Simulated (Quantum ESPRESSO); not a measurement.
**SnO2 (Cassiterite): deformation potentials from strained cells**

Wanted: volume and shear deformation potentials of SnO2 (Cassiterite), with elastic constants from the same runs.

Method: DFT LDA, scalar-relativistic, plane waves, PseudoDojo norm-conserving pseudopotentials, in Quantum ESPRESSO 7.5.

## (1) Starting point

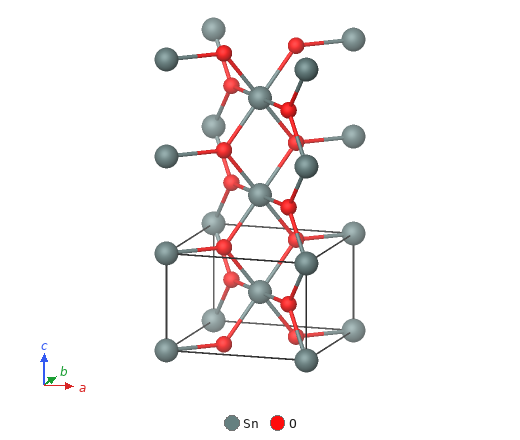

The starting structure, seen slightly off an axis (tin teal, oxygen red). 1×1×3 cells are drawn. Some periodic images of atoms are drawn too.

## (2) Ground state

The self-consistent density of the unstrained cell, on which its band runs build.

File scf.in:

```
 &control
    calculation='scf',
    prefix='x',
    outdir='./tmp',
    pseudo_dir='./pseudo',
    tprnfor=.true.,
    tstress=.true.,
 /
 &system
    ibrav=0,
    nat=6,
    ntyp=2,
    ecutwfc=84.0,
    occupations='fixed',
    nbnd=28,
 /
 &electrons
    conv_thr=1.0d-12,
    mixing_beta=0.7,
    electron_maxstep=100,
 /
ATOMIC_SPECIES
 Sn    118.7100  Sn.upf
 O      15.9990  O.upf
CELL_PARAMETERS angstrom
     4.738000000    0.000000000    0.000000000
     0.000000000    4.738000000    0.000000000
     0.000000000    0.000000000    3.186500000
ATOMIC_POSITIONS crystal
 Sn     0.000000000   0.000000000   0.000000000
 Sn     0.500000000   0.500000000   0.500000000
 O      0.307100000   0.307100000   0.000000000
 O      0.192900000   0.807100000   0.500000000
 O      0.692900000   0.692900000   0.000000000
 O      0.807100000   0.192900000   0.500000000
K_POINTS automatic
 6 6 8 0 0 0
```

The run is started by

```bash
> OMP_NUM_THREADS=1 mpirun -n 4 pw.x -nk 4 -in scf.in > scf.out
```

Output:

```text
Program PWSCF v.7.5

     This program is part of the open-source Quantum ESPRESSO suite
     for quantum simulation of materials; please cite
         "P. Giannozzi et al., J. Phys.:Condens. Matter 21 395502 (2009);
         "P. Giannozzi et al., J. Phys.:Condens. Matter 29 465901 (2017);
         "P. Giannozzi et al., J. Chem. Phys. 152 154105 (2020);
     in publications or presentations arising from this work. More details at

     Message from routine setup:
[...]
Total force =     0.011474     Total SCF correction =     0.000000

     Computing stress (Cartesian axis) and pressure

          total   stress  (Ry/bohr**3)                   (kbar)     P=       -2.58
  -0.00004994   0.00000000   0.00000000           -7.35        0.00        0.00
   0.00000000  -0.00004994   0.00000000            0.00       -7.35        0.00
   0.00000000   0.00000000   0.00004735            0.00        0.00        6.97

     Writing all to output data dir ./tmp/x.save/ :
     XML data file, charge density, pseudopotentials, collected wavefunctions

   JOB DONE.
[key lines of the parts left out:]
!    total energy              =    -446.48968144 Ry
convergence has been achieved in  14 iterations
```

The job ended after 57 s (4 MPI ranks of Intel Xeon at 2.70GHz, shared host; peak memory 0.13 GiB).

Numbers from this step:

```
free energy                  : -6074.8016 eV
energy per atom              : -1012.4669 eV
volume per atom              : 11.92 Å³
pressure                     : -0.2577 GPa
gap on the ground-state mesh : 1.126 eV
```

At this level the gap is 1.13 eV on the k-mesh of the self-consistent run, which can miss the band edges.

## (3) Effective masses

Central differences along 13 directions give the curvature at each extremum. Two step lengths are used, which the caption names.

File bands.in:

```
 &control
  verbosity = 'high'
    calculation='bands',
    prefix='x',
    outdir='./tmp',
    pseudo_dir='./pseudo',
 /
 &system
  nbnd = 38
    ibrav=0,
    nat=6,
    ntyp=2,
    ecutwfc=84.0,
    occupations='fixed',
 /
 &electrons
  diago_full_acc = .true.
  diago_thr_init = 1.0d-9
    conv_thr=1.0d-12,
    mixing_beta=0.7,
    electron_maxstep=100,
 /
ATOMIC_SPECIES
 Sn    118.7100  Sn.upf
 O      15.9990  O.upf
CELL_PARAMETERS angstrom
     4.738000000    0.000000000    0.000000000
     0.000000000    4.738000000    0.000000000
     0.000000000    0.000000000    3.186500000
ATOMIC_POSITIONS crystal
 Sn     0.000000000   0.000000000   0.000000000
 Sn     0.500000000   0.500000000   0.500000000
 O      0.307100000   0.307100000   0.000000000
 O      0.192900000   0.807100000   0.500000000
 O      0.692900000   0.692900000   0.000000000
 O      0.807100000   0.192900000   0.500000000
K_POINTS crystal
 106
   0.000000000  0.000000000  0.000000000 1
   0.006032609  0.000000000  0.000000000 1
   0.000000000  0.006032609  0.000000000 1
   0.000000000  0.000000000  0.004057178 1
   0.004265699  0.004265699  0.000000000 1
   0.004265699 -0.004265699  0.000000000 1
   0.004265699  0.000000000  0.002868858 1
   0.004265699  0.000000000 -0.002868858 1
      [... 98 more points cut here ...]
```

The run is started by

```bash
> OMP_NUM_THREADS=1 mpirun -n 4 pw.x -nk 4 -in bands.in > bands.out
```

Output:

```text
[banner, memory and clock lines left out]
Program PWSCF v.7.5

     Atomic positions and unit cell read from directory:
     ./tmp/x.save/

     Message from routine setup:
     using ibrav=0 with symmetry is DISCOURAGED, use correct ibrav instead

     G-vector sticks info

     bravais-lattice index     =            0
     lattice parameter (alat)  =       8.9535  a.u.
     unit-cell volume          =     482.7259 (a.u.)^3
     number of atoms/cell      =            6
     number of atomic types    =            2
     number of electrons       =        52.00
[...]
k = 0.0000 0.0060 0.0000 (  6273 PWs)   bands (ev):

[...]
21.2585  21.2588  21.7277  21.8055  24.3634  26.0542

          k = 0.0000 0.0000 0.0060 (  6265 PWs)   bands (ev):

[...]
21.2588  21.2588  21.7277  21.8052  24.3637  26.0520

     [... levels at further points cut ...]
          k = 0.0131-0.0131-0.0131 (  6267 PWs)   bands (ev):

[...]
5.2618   5.3604   6.2497   7.3111   7.4236   8.1341   8.1350   8.6423
     8.6512   9.4195  10.5655  15.2911  15.5659  15.5661  19.5175  19.7683
    21.2563  21.2573  21.7271  21.8047  24.3573  26.0459

     XML data file, pseudopotentials, collected wavefunctions
```

Elapsed: 61 s, on 4 MPI ranks; peak memory 0.09 GiB.

Numbers from this step:

```yaml
gap: 1.126 eV
least_direct_gap_at_the_extrema: 1.126 eV
```

Principal masses from central differences at 0.008 and 0.03 1/Å; none where several bands meet, where no mass tensor could be fitted or where the gap at the point is too small for a parabola; 0.04 and 0.08 1/Å away from Γ, extrapolated to zero step, since the plane-wave count jumps with k. Band extrema:

```tsv
band	point	k1	k2	k3	valleys in the zone	degeneracy	E - E_VBM (eV)	direct gap there (eV)	m1 (m_e)	m2 (m_e)	m3 (m_e)	DOS mass of one valley (m_e)	conductivity mass (m_e)	non-parabolicity (1/eV)
conduction	Γ	0	0	0	1	1	1.126	1.126	0.18	0.203	0.203	0.195	0.195	-
valence	Γ	0	0	0	1	1	0	1.126	1.26	1.26	1.75	1.41	1.39	-
```

The refined gap is 1.126 eV, within a few meV of the value on the ground-state mesh.

## (4) Ground state of the strained cell: uniform, +1 %

Uniform scaling of the cell gives the volume potentials and the stiffness against it.

The cell differs from the one that the last finished run ended in (a 4.738 → 4.785 Å, b 4.738 → 4.785 Å, c 3.187 → 3.218 Å).

File relax.in:

```
 &control
    calculation='relax',
    prefix='x',
    outdir='./tmp',
    pseudo_dir='./pseudo',
    tprnfor=.true.,
    tstress=.true.,
    forc_conv_thr=1.5d-04,
    etot_conv_thr=1.0d-06,
    nstep=40,
 /
 &system
    ibrav=0,
    nat=6,
    ntyp=2,
    ecutwfc=84.0,
    occupations='fixed',
    nbnd=28,
 /
 &electrons
    conv_thr=1.0d-10,
    mixing_beta=0.7,
    electron_maxstep=100,
 /
 &ions
 /
ATOMIC_SPECIES
 Sn    118.7100  Sn.upf
 O      15.9990  O.upf
CELL_PARAMETERS angstrom
     4.785380000    0.000000000    0.000000000
     0.000000000    4.785380000    0.000000000
     0.000000000    0.000000000    3.218365000
ATOMIC_POSITIONS crystal
 Sn     0.000000000   0.000000000   0.000000000
 Sn     0.500000000   0.500000000   0.500000000
 O      0.307100000   0.307100000   0.000000000
 O      0.192900000   0.807100000   0.500000000
 O      0.692900000   0.692900000   0.000000000
 O      0.807100000   0.192900000   0.500000000
K_POINTS automatic
 6 6 8 0 0 0
```

The run is started by

```bash
> OMP_NUM_THREADS=1 mpirun -n 4 pw.x -nk 4 -in relax.in > relax.out
```

Output:

```text
[banner, memory and clock lines left out]
Program PWSCF v.7.5

     Message from routine setup:
     using ibrav=0 with symmetry is DISCOURAGED, use correct ibrav instead

     G-vector sticks info

     bravais-lattice index     =            0
     lattice parameter (alat)  =       9.0431  a.u.
     unit-cell volume          =     497.3530 (a.u.)^3
     number of atoms/cell      =            6
     number of atomic types    =            2
     number of electrons       =        52.00
[...]
bfgs converged in   4 scf cycles and   3 bfgs steps
     (criteria: energy <  1.0E-06 Ry, force <  1.5E-04 Ry/Bohr)

     End of BFGS Geometry Optimization

     Final energy             =    -446.4864441335 Ry

     File ./tmp/x.bfgs deleted, as requested
Begin final coordinates

ATOMIC_POSITIONS (crystal)
[...]
O                0.6931195363        0.6931195363        0.0000000000
O                0.8068804637        0.1931195363        0.5000000000
End final coordinates

     XML data file, charge density, pseudopotentials, collected wavefunctions
[key lines of the parts left out:]
!    total energy              =    -446.48644413 Ry
convergence has been achieved in   5 iterations
```

Run time: 3.1 min. Hardware: 4 MPI ranks; peak memory 0.15 GiB.

No atom moved by 0.005 Å in the relaxation.

## (5) Strained cell: uniform, +1 %

The levels at the band extrema in this cell.

File bands.in:

```
 &control
  verbosity = 'high'
    calculation='bands',
    prefix='x',
    outdir='./tmp',
    pseudo_dir='./pseudo',
 /
 &system
  nbnd = 34
    ibrav=0,
    nat=6,
    ntyp=2,
    ecutwfc=84.0,
    occupations='fixed',
 /
 &electrons
  diago_full_acc = .true.
  diago_thr_init = 1.0d-9
    conv_thr=1.0d-10,
    mixing_beta=0.7,
    electron_maxstep=100,
 /
 ATOMIC_SPECIES
 Sn    118.7100  Sn.upf
 O      15.9990  O.upf
CELL_PARAMETERS angstrom
     4.785380000    0.000000000    0.000000000
     0.000000000    4.785380000    0.000000000
     0.000000000    0.000000000    3.218365000
ATOMIC_POSITIONS crystal
 Sn     0.000000000   0.000000000   0.000000000
 Sn     0.500000000   0.500000000   0.500000000
 O      0.306880464   0.306880464   0.000000000
 O      0.193119536   0.806880464   0.500000000
 O      0.693119536   0.693119536   0.000000000
 O      0.806880464   0.193119536   0.500000000
K_POINTS crystal
 2
   0.000000000  0.000000000  0.000000000 1
   0.000000000  0.000000000  0.000000000 1
```

The run is started by

```bash
> OMP_NUM_THREADS=1 mpirun -n 4 pw.x -nk 4 -in bands.in > bands.out
```

Output:

```text
[banner, memory and clock lines left out]
Program PWSCF v.7.5

     Atomic positions and unit cell read from directory:
     ./tmp/x.save/

     Message from routine setup:
     using ibrav=0 with symmetry is DISCOURAGED, use correct ibrav instead

     Message from routine divide_et_impera:
     suboptimal parallelization: some nodes have no k-points

     G-vector sticks info

     bravais-lattice index     =            0
     lattice parameter (alat)  =       9.0431  a.u.
     unit-cell volume          =     497.3530 (a.u.)^3
     number of atoms/cell      =            6
[...]
End of band structure calculation

          k = 0.0000 0.0000 0.0000 (  6489 PWs)   bands (ev):

   -12.0103 -11.3484 -11.0902 -11.0777 -11.0777 -10.9701 -10.9403 -10.8599
   -10.8591 -10.8591  -9.6116  -7.7106  -7.7106  -6.1040   0.7966   4.9074
     4.9074   5.0073   5.9118   6.9113   6.9419   7.6683   7.6683   8.2222
[...]
20.4647  20.4647

          k = 0.0000 0.0000 0.0000 (  6489 PWs)   bands (ev):

[...]
4.9074   5.0073   5.9118   6.9113   6.9419   7.6683   7.6683   8.2222
     8.2222   8.9721   9.7502  14.5756  14.9368  14.9368  18.9388  18.9959
    20.4647  20.4647

     XML data file, pseudopotentials, collected wavefunctions
```

Elapsed: 5 s, on 4 MPI ranks; peak memory 0.15 GiB.

From the highest filled level of the list; bands 1 to 26 are filled. Levels at the listed points:

```tsv
k1	k2	k3	band 24 (eV)	band 25 (eV)	band 26 (eV)	band 27 (eV)	band 28 (eV)	band 29 (eV)
0	0	0	-0.75	-0.75	0	0.7781	5.604	5.965
0	0	0	-0.75	-0.75	0	0.7781	5.604	5.965
```

## (6) Ground state of the strained cell: uniform, -1 %

The same strain reversed: the difference of the two runs gives the linear term.

The cell differs from the one that the last finished run ended in (a 4.785 → 4.691 Å, b 4.785 → 4.691 Å, c 3.218 → 3.155 Å).

relax.in: that of step 4 with these lines changed.

```diff
@@ -30,5 +30,5 @@
 CELL_PARAMETERS angstrom
-     4.785380000    0.000000000    0.000000000
-     0.000000000    4.785380000    0.000000000
-     0.000000000    0.000000000    3.218365000
+     4.690620000    0.000000000    0.000000000
+     0.000000000    4.690620000    0.000000000
+     0.000000000    0.000000000    3.154635000
 ATOMIC_POSITIONS crystal
```

The run is started by

```bash
> OMP_NUM_THREADS=1 mpirun -n 4 pw.x -nk 4 -in relax.in > relax.out
```

Output:

```text
[banner, memory and clock lines left out]
Program PWSCF v.7.5

     Message from routine setup:
     using ibrav=0 with symmetry is DISCOURAGED, use correct ibrav instead

     G-vector sticks info

     bravais-lattice index     =            0
     lattice parameter (alat)  =       8.8640  a.u.
     unit-cell volume          =     468.3885 (a.u.)^3
     number of atoms/cell      =            6
     number of atomic types    =            2
     number of electrons       =        52.00
[...]
bfgs converged in   4 scf cycles and   3 bfgs steps
     (criteria: energy <  1.0E-06 Ry, force <  1.5E-04 Ry/Bohr)

     End of BFGS Geometry Optimization

     Final energy             =    -446.4870501599 Ry

     File ./tmp/x.bfgs deleted, as requested
Begin final coordinates

ATOMIC_POSITIONS (crystal)
[...]
O                0.6945238155        0.6945238155        0.0000000000
O                0.8054761845        0.1945238155        0.5000000000
End final coordinates

     XML data file, charge density, pseudopotentials, collected wavefunctions
[key lines of the parts left out:]
!    total energy              =    -446.48705016 Ry
convergence has been achieved in   3 iterations
```

Run time: 3 min. Hardware: 4 MPI ranks; peak memory 0.15 GiB.

Relaxation path:

```tsv
step	energy less that of the first step (eV)	largest force (eV/Å)
1	0.0000	0.2757
2	-0.0046	0.1302
3	-0.0059	0.0009
4	-0.0059	0.0004
```

The atoms that moved most (Å):

```tsv
atom	dx	dy	dz	length
O5	0.008	0.008	0.000	0.011
O4	0.008	-0.008	0.000	0.011
O6	-0.008	0.008	0.000	0.011
O3	-0.008	-0.008	0.000	0.011
```

The relaxation ends 1.0 meV an atom lower, with a largest force of 4.1e-4 eV/Å.

## (7) Strained cell: uniform, -1 %

File bands.in:

```
 &control
  verbosity = 'high'
    calculation='bands',
    prefix='x',
    outdir='./tmp',
    pseudo_dir='./pseudo',
 /
 &system
  nbnd = 34
    ibrav=0,
    nat=6,
    ntyp=2,
    ecutwfc=84.0,
    occupations='fixed',
 /
 &electrons
  diago_full_acc = .true.
  diago_thr_init = 1.0d-9
    conv_thr=1.0d-10,
    mixing_beta=0.7,
    electron_maxstep=100,
 /
 ATOMIC_SPECIES
 Sn    118.7100  Sn.upf
 O      15.9990  O.upf
CELL_PARAMETERS angstrom
     4.690620000    0.000000000    0.000000000
     0.000000000    4.690620000    0.000000000
     0.000000000    0.000000000    3.154635000
ATOMIC_POSITIONS crystal
 Sn     0.000000000   0.000000000   0.000000000
 Sn     0.500000000   0.500000000   0.500000000
 O      0.305476184   0.305476184   0.000000000
 O      0.194523816   0.805476184   0.500000000
 O      0.694523816   0.694523816   0.000000000
 O      0.805476184   0.194523816   0.500000000
K_POINTS crystal
 2
   0.000000000  0.000000000  0.000000000 1
   0.000000000  0.000000000  0.000000000 1
```

The run is started by

```bash
> OMP_NUM_THREADS=1 mpirun -n 4 pw.x -nk 4 -in bands.in > bands.out
```

Output:

```text
[banner, memory and clock lines left out]
Program PWSCF v.7.5

     Atomic positions and unit cell read from directory:
     ./tmp/x.save/

     Message from routine setup:
     using ibrav=0 with symmetry is DISCOURAGED, use correct ibrav instead

     Message from routine divide_et_impera:
     suboptimal parallelization: some nodes have no k-points

     G-vector sticks info

     bravais-lattice index     =            0
     lattice parameter (alat)  =       8.8640  a.u.
     unit-cell volume          =     468.3885 (a.u.)^3
     number of atoms/cell      =            6
[...]
End of band structure calculation

          k = 0.0000 0.0000 0.0000 (  6101 PWs)   bands (ev):

   -11.2203 -10.4160 -10.0741 -10.0577 -10.0577  -9.9643  -9.8951  -9.7944
    -9.7944  -9.7887  -9.0236  -6.9903  -6.9903  -4.9989   1.4832   5.5946
     5.5946   5.7601   6.5801   7.8213   7.9658   8.6226   8.6226   9.0941
[...]
22.1706  22.1706

          k = 0.0000 0.0000 0.0000 (  6101 PWs)   bands (ev):

[...]
5.5946   5.7601   6.5801   7.8213   7.9658   8.6226   8.6226   9.0941
     9.0941   9.8956  11.3476  16.0985  16.1836  16.1836  20.0996  20.3997
    22.1706  22.1706

     XML data file, pseudopotentials, collected wavefunctions
```

It took 5.4 s on 4 MPI ranks; peak memory 0.15 GiB; 20 s of CPU time.

From the highest filled level of the list; bands 1 to 26 are filled. Levels at the listed points:

```tsv
k1	k2	k3	band 24 (eV)	band 25 (eV)	band 26 (eV)	band 27 (eV)	band 28 (eV)	band 29 (eV)
0	0	0	-0.8015	-0.8015	0	1.452	6.203	6.288
0	0	0	-0.8015	-0.8015	0	1.452	6.203	6.288
```

## (8) Ground state of the strained cell: along z, +1 %

A stretch along z gives the potentials and stresses for that axis.

The cell differs from the one that the last finished run ended in (a 4.691 → 4.738 Å, b 4.691 → 4.738 Å, c 3.155 → 3.218 Å).

relax.in: that of step 6 with these lines changed.

```diff
@@ -30,5 +30,5 @@
 CELL_PARAMETERS angstrom
-     4.690620000    0.000000000    0.000000000
-     0.000000000    4.690620000    0.000000000
-     0.000000000    0.000000000    3.154635000
+     4.738000000    0.000000000    0.000000000
+     0.000000000    4.738000000    0.000000000
+     0.000000000    0.000000000    3.218365000
 ATOMIC_POSITIONS crystal
```

The run is started by

```bash
> OMP_NUM_THREADS=1 mpirun -n 4 pw.x -nk 4 -in relax.in > relax.out
```

Output:

```text
[banner, memory and clock lines left out]
Program PWSCF v.7.5

     Message from routine setup:
     using ibrav=0 with symmetry is DISCOURAGED, use correct ibrav instead

     G-vector sticks info

     bravais-lattice index     =            0
     lattice parameter (alat)  =       8.9535  a.u.
     unit-cell volume          =     487.5532 (a.u.)^3
     number of atoms/cell      =            6
     number of atomic types    =            2
     number of electrons       =        52.00
[...]
bfgs converged in   4 scf cycles and   3 bfgs steps
     (criteria: energy <  1.0E-06 Ry, force <  1.5E-04 Ry/Bohr)

     End of BFGS Geometry Optimization

     Final energy             =    -446.4892304646 Ry

     File ./tmp/x.bfgs deleted, as requested
Begin final coordinates

ATOMIC_POSITIONS (crystal)
[...]
O                0.6934096316        0.6934096316       -0.0000000000
O                0.8065903684        0.1934096316        0.5000000000
End final coordinates

     XML data file, charge density, pseudopotentials, collected wavefunctions
[key lines of the parts left out:]
!    total energy              =    -446.48923046 Ry
convergence has been achieved in   5 iterations
```

Wall time 2.8 min (4 MPI ranks); peak memory 0.15 GiB.

Hardly anything moved in the relaxation; the energy changed by under 0.2 meV an atom.

[end of part 1 of 2]

[Launcher and loader lines and one remark on files are left out of these logs.]

[Logs are printed without paths, hosts, clocks, repeated set-up lines and the standing remarks that a program may print on its own settings, such as how far it seeks lower states.]

[Hosts, paths, dates, database ids (printed as entryN), source tags and the programs' standing remarks are cut or masked in the printed files.]
